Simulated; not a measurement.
**EuLuGa₂Si₂: single-point calculation (part 1 of 2)**

EuLuGa₂Si₂ (18 atoms in the cell), computed with DFT PBE, scalar-relativistic, plane waves, PAW, spin-polarised.

The structure derives from a Materials Project entry. It belongs to a series of runs on one base structure; here: search for the state of the open shells. Figures and captions count atoms from 1; the log counts them from 0 in places.

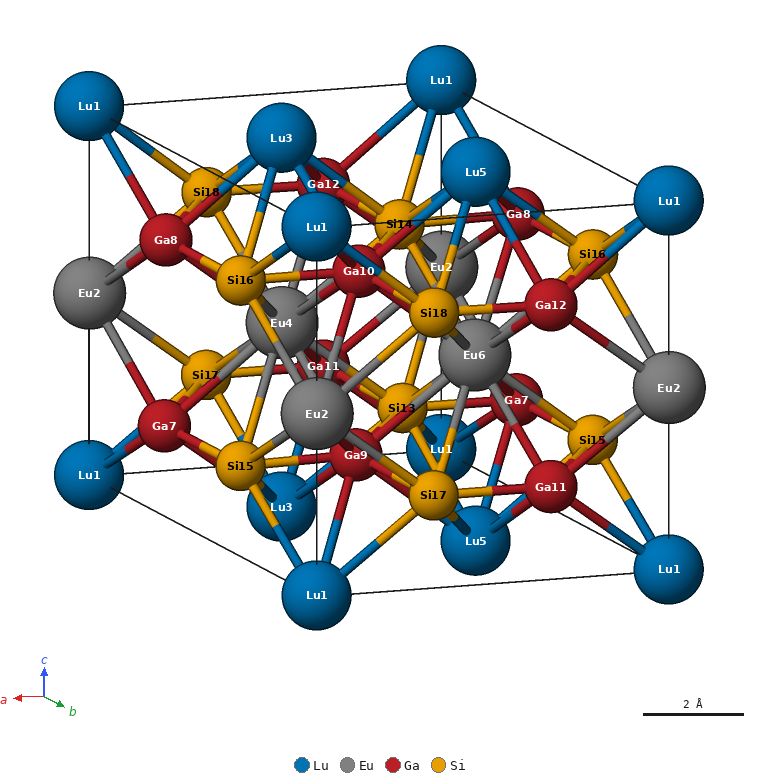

The structure as given in the input (ball-and-stick view of the cell of the calculation, seen at an oblique angle; atoms are numbered from 1 in the order of the input). An atom can appear more than once, as a periodic image. Near neighbours in the periodic cell (some may lie outside the picture): Lu has 6 Ga at 3.09 to 3.22 Å and 6 Si at 3.10 to 3.23 Å; Eu has 6 Ga at 3.08 to 3.23 Å and 6 Si at 3.11 to 3.22 Å; Ga has 3 Eu at 3.08 to 3.23 Å, 3 Lu at 3.09 to 3.22 Å and 3 Si at 2.32 to 2.46 Å; Si has 3 Eu at 3.11 to 3.22 Å, 3 Ga at 2.32 to 2.46 Å and 3 Lu at 3.10 to 3.23 Å.

**The input**
```yaml
crystal:
  lattice:
    - [6.2144521629, -3.5879156349, 0.0]
    - [5.0e-09, 7.1758312612, 0.0]
    - [0.0, 0.0, 8.2449187104]
  atoms:
    - { symbol: Lu, position: [-0.0026849938, -0.0039189939, 0.001992362] }
    - { symbol: Eu, position: [-0.0017533346, 0.0001209577, 0.4964326061], spin: 6.0 }
    - { symbol: Lu, position: [0.6701963022, 0.3354149361, 0.0040301635] }
    - { symbol: Eu, position: [0.6632414179, 0.3274972831, 0.4997682915], spin: 6.0 }
    - { symbol: Lu, position: [0.334803799, 0.6695894562, -0.0029039067] }
    - { symbol: Eu, position: [0.3354008852, 0.6672613256, 0.4997229695], spin: 6.0 }
    - { symbol: Ga, position: [-0.0031160259, 0.3262561067, 0.2430195042] }
    - { symbol: Ga, position: [-0.0046803581, 0.33086783, 0.7484682347] }
    - { symbol: Ga, position: [0.6720281505, 0.6654780232, 0.2522267] }
    - { symbol: Ga, position: [0.6673973696, 0.6714033645, 0.7518644676] }
    - { symbol: Ga, position: [0.3308514801, -0.0054602701, 0.24960539] }
    - { symbol: Ga, position: [0.339545713, 0.0082730767, 0.7473727257] }
    - { symbol: Si, position: [0.3259738956, 0.3345126975, 0.2467670751] }
    - { symbol: Si, position: [0.3367788733, 0.33820098, 0.7462811944] }
    - { symbol: Si, position: [0.004502172, 0.6729739409, 0.2482753246] }
    - { symbol: Si, position: [-0.0002110756, 0.6670059559, 0.7484955874] }
    - { symbol: Si, position: [0.6674432743, 0.9998999523, 0.2512877857] }
    - { symbol: Si, position: [0.6692078648, 1.0050003978, 0.7485051121] }
basis:
  ecutwfc: 420
kpoints:
  mp_grid: { grid: [1, 1, 1], shift: [0.0, 0.0, 0.0] }
hamiltonian:
  xc: pbe
scf:
  occupations: { method: gaussian, width: 0.05 }
output:
  forces: true
  stress: true
  eigenvalues: true
  populations: true
  hubbard: { sites: [{ species: Eu, l: f }] }
magnetization:
  spin_polarized: true
```

Hardware: 8 threads of Arm Neoverse V1, 24 GiB of memory available, shared host.

Run as:
```bash
dft run input.yaml --threads 8 --pin off --max-ram 14336MiB --backend cpu --events-out ev --progress --plain --runs-dir out
```

**Log**
```
Warning: where an SCF of this run starts from atoms to list the orders of its open shells, Eu (sites 1, 3, 5, from 0) starts with 6.32 μB on its 4f shell, in the place of the 6.00 μB that the deck gives it: an open f shell starts with all that it can hold by Hund's first rule. To start from spheres of the given moment, type scf.initial_density.shell_occupations: []
Lu: projections on atomic orbitals take those of the free atom [Kr 4d10] 4f14 5s2 5p6 5d1 6s2, of charge +0.00 (hamiltonian.pseudopotentials.projection_atoms); the dataset's partial waves leave at most 5.1e-5 of an orbital's norm unspanned inside its sphere
Eu: projections on atomic orbitals take those of the free atom [Kr 4d10] 4f7 5s2 5p6 5d0 6s2, of charge +0.00 (hamiltonian.pseudopotentials.projection_atoms); the dataset's partial waves leave at most 1.0e-3 of an orbital's norm unspanned inside its sphere
Engine: dft, aarch64-unknown-linux-gnu
Pseudopotentials: kind: paw
Pseudopotential: Lu, paw, valence charge 25, recommended cutoff 420 eV (normal), Lu.paw
Pseudopotential: Eu, paw, valence charge 17, recommended cutoff 420 eV (normal), Eu.paw
Pseudopotential: Ga, paw, valence charge 13, recommended cutoff 420 eV (normal), Ga.paw
Pseudopotential: Si, paw, valence charge 4, recommended cutoff 420 eV (normal), Si.paw
Functional definition: PBE
  parameter kappa = 0.804
  parameter beta = 0.06672455060314922
  exchange = pbe_x(kappa = kappa, mu = beta*pi^2/3)
  correlation = pbe_c(beta = beta)
Crystal: 18 atoms, lattice volume = 367.673 Å³
Basis set: ecut = 420 eV, 7149 PW (Γ), exchange–correlation on 96×96×120 points (8 copies of the dense FFT grid, shifted against one another)
Bands: 148, of which v1, the nominal top of the filled ones, is band 114 counted from 1 (113 counted from 0)
Symmetry: 1 space group operations
Space group: P1 (ITA 1), of the structure as read, at distance tolerance 7.2e-5 Å
Magnetic group: BNS 1.1 (UNI 1), of the structure as read, at distance tolerance 7.2e-5 Å
k-points: 1
Non-local potential: Lu, projectors of the file, l = 0: 3, l = 1: 2, l = 2: 2, l = 3: 3
Non-local potential: Eu, projectors of the file, l = 0: 3, l = 1: 2, l = 2: 2, l = 3: 3
Non-local potential: Ga, projectors of the file, l = 0: 2, l = 1: 2, l = 2: 3, l = 3: 1
Non-local potential: Si, projectors of the file, l = 0: 2, l = 1: 2, l = 2: 2
PAW form: soft (Blöchl's): semilocal exchange-correlation on the pseudo side does not see the compensation charge
PAW one-centre angular grid: Lu, 590 points (default); XC on 64 Gauss nodes
PAW one-centre angular grid: Eu, 590 points (default); XC on 64 Gauss nodes
PAW one-centre angular grid: Ga, 590 points (default); XC on 64 Gauss nodes
PAW one-centre angular grid: Si, 110 points (default); XC on 64 Gauss nodes
Initial density: superposition of atomic densities (chi_scale 0.1, normalization cell, long waves kept (reshape's long-wave potential 0.25 eV rms))
Starting moments: Σ|m| = 18 μB on 3 of 18 sites
Initial wavefunctions: pseudopotential atomic-orbital guess
Functional: x = pbe(κ = 0.804, μ = 0.2195149727645171), c = pbe(β = 0.06672455060314922)
SCF iter   1: F=—  HF=-97013.454484 eV  |F-HF|=—  |Δ(HF+E_count)|=         —  Δρ=2.55e-2 (↑2.28e-2 ↓2.55e-2)  dr2=2.30e1  dr2_m=2.69e-1  M=19.185 μB ∫|m|=20.137 μB  β_m=0.30  ethr=3.10e-3  ⟨swp⟩=8.0  Hψ=1325  notcnv=0  defer=3
Mixer restart at iter 1: flushing history
preconditioner: auto → Kerker (q_TF=auto, 2.519 Å⁻¹)  [metal: Δε(μ)=0.010 eV  Ē_g=12.629 eV  σ=0.050 eV  W_gap=0.11  n_scr=96 (ndim 8)  ℏωp=28.5 eV  f_vac=0.000  D(μ)=45.72/eV (n_scr^D=684)]
spin=Collinear: Kerker preconditioning applied to the charge; magnetization (m = ρ↑ − ρ↓) channel mixes plain (no charge-response kernel on spin).
SCF iter   2: F=—  HF=-97011.578548 eV  |F-HF|=—  |Δ(HF+E_count)|=    1.88e0  Δρ=1.84e-2 (↑1.59e-2 ↓1.84e-2)  dr2=1.24e1  dr2_m=1.93e-1  M=19.136 μB ∫|m|=20.374 μB  β_m=0.54  ethr=3.10e-3  ⟨swp⟩=3.5  Hψ=519  notcnv=0  defer=40
SCF iter   3: F=—  HF=-97010.479855 eV  |F-HF|=—  |Δ(HF+E_count)|=    1.10e0  Δρ=7.29e-3 (↑7.29e-3 ↓7.16e-3)  dr2=1.77e0  dr2_m=3.35e-2  M=19.829 μB ∫|m|=20.891 μB  β_m=0.50  ethr=3.10e-3  ⟨swp⟩=4.0  Hψ=467  notcnv=0  defer=40
SCF iter   4: F=—  HF=-97010.343186 eV  |F-HF|=—  |Δ(HF+E_count)|=   1.37e-1  Δρ=5.74e-3 (↑5.74e-3 ↓3.94e-3)  dr2=2.56e-1  dr2_m=2.34e-2  M=19.982 μB ∫|m|=21.149 μB  β_m=0.55  ethr=7.76e-4  ⟨swp⟩=4.0  Hψ=675  notcnv=0  defer=40
SCF iter   5: F=—  HF=-97010.529715 eV  |F-HF|=—  |Δ(HF+E_count)|=   1.87e-1  Δρ=4.69e-3 (↑4.69e-3 ↓1.92e-3)  dr2=1.30e-1  dr2_m=1.36e-2  M=20.022 μB ∫|m|=21.301 μB  β_m=0.72  ethr=1.12e-4  ⟨swp⟩=5.0  Hψ=685  notcnv=0  defer=38
SCF iter   6: F=—  HF=-97010.724826 eV  |F-HF|=—  |Δ(HF+E_count)|=   1.95e-1  Δρ=1.45e-3 (↑1.45e-3 ↓1.17e-3)  dr2=2.68e-2  dr2_m=1.41e-3  M=20.085 μB ∫|m|=21.532 μB  β_m=0.79  ethr=5.72e-5  ⟨swp⟩=5.5  Hψ=628  notcnv=0  defer=38
SCF iter   7: F=—  HF=-97010.733415 eV  |F-HF|=—  |Δ(HF+E_count)|=   8.59e-3  Δρ=1.26e-3 (↑1.26e-3 ↓7.19e-4)  dr2=1.35e-2  dr2_m=9.00e-4  M=20.048 μB ∫|m|=21.567 μB  β_m=0.73  ethr=1.17e-5  ⟨swp⟩=3.5  Hψ=710  notcnv=0  defer=38
SCF iter   8: F=—  HF=-97010.733952 eV  |F-HF|=—  |Δ(HF+E_count)|=   5.37e-4  Δρ=3.46e-4 (↑3.14e-4 ↓3.46e-4)  dr2=1.50e-3  dr2_m=6.69e-5  M=20.023 μB ∫|m|=21.596 μB  β_m=0.72  ethr=5.94e-6  ⟨swp⟩=5.0  Hψ=693  notcnv=0  defer=33
SCF iter   9: F=—  HF=-97010.733981 eV  |F-HF|=—  |Δ(HF+E_count)|=   2.93e-5  Δρ=1.60e-4 (↑1.60e-4 ↓1.33e-4)  dr2=3.24e-4  dr2_m=1.95e-5  M=20.016 μB ∫|m|=21.612 μB  β_m=0.71  ethr=6.57e-7  ⟨swp⟩=3.0  Hψ=697  notcnv=0  defer=33
SCF iter  10: F=—  HF=-97010.734030 eV  |F-HF|=—  |Δ(HF+E_count)|=   4.90e-5  Δρ=1.22e-4 (↑1.22e-4 ↓9.37e-5)  dr2=1.40e-4  dr2_m=7.43e-6  M=20.013 μB ∫|m|=21.619 μB  β_m=0.63  ethr=1.42e-7  ⟨swp⟩=3.0  Hψ=682  notcnv=0  defer=33
SCF iter  11: F=—  HF=-97010.733984 eV  |F-HF|=—  |Δ(HF+E_count)|=         —  Δρ=7.40e-5 (↑7.40e-5 ↓4.87e-5)  dr2=4.27e-5  dr2_m=3.43e-6  M=20.012 μB ∫|m|=21.622 μB  β_m=0.63  ethr=6.14e-8  ⟨swp⟩=3.0  Hψ=634  notcnv=0  defer=33
Mixer restart at iter 11: flushing history
SCF iter  12: F=—  HF=-97010.732976 eV  |F-HF|=—  |Δ(HF+E_count)|=   1.01e-3  Δρ=4.48e-5 (↑4.48e-5 ↓3.35e-5)  dr2=1.70e-5  dr2_m=1.46e-6  M=20.011 μB ∫|m|=21.623 μB  β_m=0.63  ethr=1.87e-8  ⟨swp⟩=2.0  Hψ=532  notcnv=0  defer=33
SCF iter  13: F=—  HF=-97010.732977 eV  |F-HF|=—  |Δ(HF+E_count)|=   1.46e-6  Δρ=3.25e-5 (↑3.25e-5 ↓1.65e-5)  dr2=8.72e-6  dr2_m=9.34e-7  M=20.011 μB ∫|m|=21.624 μB  β_m=0.73  ethr=7.47e-9  ⟨swp⟩=2.5  Hψ=526  notcnv=0  defer=33
SCF iter  14: F=—  HF=-97010.732985 eV  |F-HF|=—  |Δ(HF+E_count)|=   7.38e-6  Δρ=1.63e-5 (↑1.63e-5 ↓1.28e-5)  dr2=2.79e-6  dr2_m=1.94e-7  M=20.011 μB ∫|m|=21.625 μB  β_m=0.58  ethr=3.83e-9  ⟨swp⟩=3.0  Hψ=695  notcnv=0  defer=33
SCF iter  15: F=—  HF=-97010.732983 eV  |F-HF|=—  |Δ(HF+E_count)|=   1.93e-6  Δρ=1.07e-5 (↑1.07e-5 ↓7.17e-6)  dr2=1.63e-6  dr2_m=1.28e-7  M=20.011 μB ∫|m|=21.625 μB  β_m=0.79  ethr=1.23e-9  ⟨swp⟩=3.0  Hψ=695  notcnv=0  defer=33
SCF iter  16: F=—  HF=-97010.732983 eV  |F-HF|=—  |Δ(HF+E_count)|=   7.03e-7  Δρ=6.36e-6 (↑6.36e-6 ↓3.34e-6)  dr2=2.40e-7  dr2_m=5.25e-8  M=20.011 μB ∫|m|=21.626 μB  β_m=0.76  ethr=7.14e-10  ⟨swp⟩=2.0  Hψ=511  notcnv=0  defer=33
SCF iter  17: F=—  HF=-97010.732983 eV  |F-HF|=—  |Δ(HF+E_count)|=   1.48e-7  Δρ=4.20e-6 (↑4.20e-6 ↓2.33e-6)  dr2=6.32e-8  dr2_m=2.31e-8  M=20.011 μB ∫|m|=21.626 μB  β_m=0.74  ethr=1.05e-10  ⟨swp⟩=3.0  Hψ=563  notcnv=0  defer=33
SCF iter  18: F=—  HF=-97010.732983 eV  |F-HF|=—  |Δ(HF+E_count)|=   4.28e-8  Δρ=1.87e-6 (↑1.87e-6 ↓1.76e-6)  dr2=1.44e-8  dr2_m=8.65e-9  M=20.011 μB ∫|m|=21.626 μB  β_m=0.87  ethr=2.77e-11  ⟨swp⟩=3.0  Hψ=554  notcnv=0  defer=33
SCF iter  19: F=—  HF=-97010.732984 eV  |F-HF|=—  |Δ(HF+E_count)|=   6.25e-8  Δρ=1.38e-6 (↑1.38e-6 ↓9.68e-7)  dr2=8.45e-9  dr2_m=3.34e-9  M=20.011 μB ∫|m|=21.626 μB  β_m=0.93  ethr=6.33e-12  ⟨swp⟩=3.0  Hψ=739  notcnv=0  defer=33
SCF iter  20: F=—  HF=-97010.732984 eV  |F-HF|=—  |Δ(HF+E_count)|=   2.56e-8  Δρ=9.75e-7 (↑9.75e-7 ↓6.67e-7)  dr2=6.80e-9  dr2_m=1.11e-9  M=20.011 μB ∫|m|=21.626 μB  β_m=0.79  ethr=3.71e-12  ⟨swp⟩=3.0  Hψ=719  notcnv=0  defer=33
SCF iter  21: F=-97010.732984 eV  HF=-97010.732984 eV  |F-HF|=5.40e-8  |Δ(HF+E_count)|=   4.86e-9  Δρ=3.29e-6 (↑3.29e-6 ↓3.86e-7)  dr2=4.97e-8  dr2_m=9.07e-9  M=20.011 μB ∫|m|=21.626 μB  ethr=2.98e-12  ⟨swp⟩=17.0  Hψ=2180  notcnv=0
SCF 1 converged in 21 iterations: F = -97010.732984 eV  dr2 = 4.97e-8
  greatest PAW one-centre occupation: 0.999 electrons in one spin orbital (limit 2), on the Eu atom at site 3 (counted from 0), in its partial waves of l = 0
```

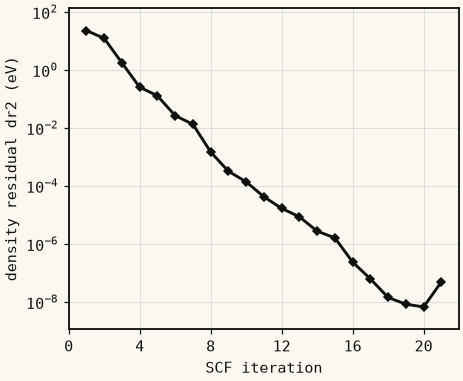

Convergence of the self-consistent field: density residual dr2 against the SCF iteration. The residual comes down, with one marked jump up, by a factor of about 7, at step 21.

```
WARN: an SCF from ferrimagnetic starting moments (0.00, 6.48, 0.00, -6.49, 0.00, 6.48, 0.00, 0.00, 0.00, 0.00, 0.00, 0.00, 0.00, 0.00, 0.00, 0.00, 0.00, 0.00 Bohr magnetons, atom by atom) was not made, by what the run has read of turns of its moments that order reads lower: the deck asks for what bars it, or types moments that do (magnetization.spin_polarized, in the input reference, names some of the keys), or the run goes by scf.lower_state_search: light, the default, which as a rule tries one only behind a close that has lost an order of both signs, or on which an open d or half-filled 4f shell of a PAW file has lost a moment that was set nearer to Hund's than to what is left; or, under a Hubbard U, one that names an f shell that the input leaves bare beside given moments, or a larger moment for a shell of low spin that is given one. standard, with a start from the atoms, tries one behind each close (in a relaxation, ahead of its steps or at their end). To set out from that order, type those moments (crystal.atoms[].spin; where shells were raised to Hund's moment, beside crystal.symmetry.detect: false) under scf.lower_state_search: light. The bands of the close that named these starting moments, or of the one ahead of a search that led to it (under cold or Methfessel-Paxton smearing those of the Gaussian ahead of it) read a cost of -31.08 meV for the turn to them, carried on from a small turn
SCF converged after 21 iterations
Magnetization: 20.0107 μB (124.0054 up, 103.9946 down)
Absolute magnetization: 21.6241 μB (∫|ρ↑−ρ↓|, with the PAW one-centre terms)
Spin contamination: 0.8313 ħ² per cell (⟨S²⟩ above its minimum at these occupations)
Per-site moments (μB) at R_I (Å): [(-0.02245111360573621, 1.2760851808970073), (6.611333212436717, 1.2833285554086729), (-0.012626834916476837, 1.2738563383842958), (6.5992305938040134, 1.2707053530187817), (-0.02983685679487983, 1.288246947323832), (6.61836539038122, 1.2868139907922516), (-0.021390093358814408, 0.9622135419866401), (-0.027947374372955962, 0.9649393497394442), (-0.026445455838477547, 0.9733216310716255), (-0.019911537978958317, 0.9826708051851795), (-0.03287224679543158, 0.9590132593416267), (-0.03665643347578886, 0.9806970506582707), (0.005976851369029026, 0.9622135419866401), (0.005298444901396396, 0.9807242609656035), (0.0051197592443088065, 0.9590132593416267), (0.005114376052182019, 0.9884308679333448), (0.004648358595243159, 0.9710287865991107), (0.004239813807708149, 0.9649393497394442)]
Free energy (F): -97010.732984 eV
Harris-Foulkes:  -97010.732984 eV  (|F-HF|=5.40e-8)
Internal energy: -97010.702647 eV  (E = F + TS)
E sigma→0 (E₀):  -97010.717815 eV
Entropy (-TS):   -0.030336 eV (-1.685 meV/atom)
Fermi energy:    11.897288 eV
--- Per-component energies (eV) ---
  E_band       = -60.806991
  E_kinetic    = 3289.312584
  E_local      = -39368.271092  (includes V_loc(G=0)·N_el)
  E_nonlocal   = 5793.512381
  E_hartree    = 17153.267104
  E_xc         = -1950.385194
  E_vxc        = -2037.384712  (∫ρ·V_xc dr)
  E_paw        = -56266.148498  (= ΣΔE_a)
  E_vpaw       = -2044.501509  (= ΣTr[D̂ρ^β])
  E_aug_tail   = -0.000693  (compensation charges beyond the density's cutoff)
  E_ewald      = -25661.989240
  E_smearing   = -0.030336  (= −TS)
  E_closure    = -0.000000  (closes the sum)
  Σ components = -97010.732984   (vs F -97010.732984, Δ=0.00e0)
```
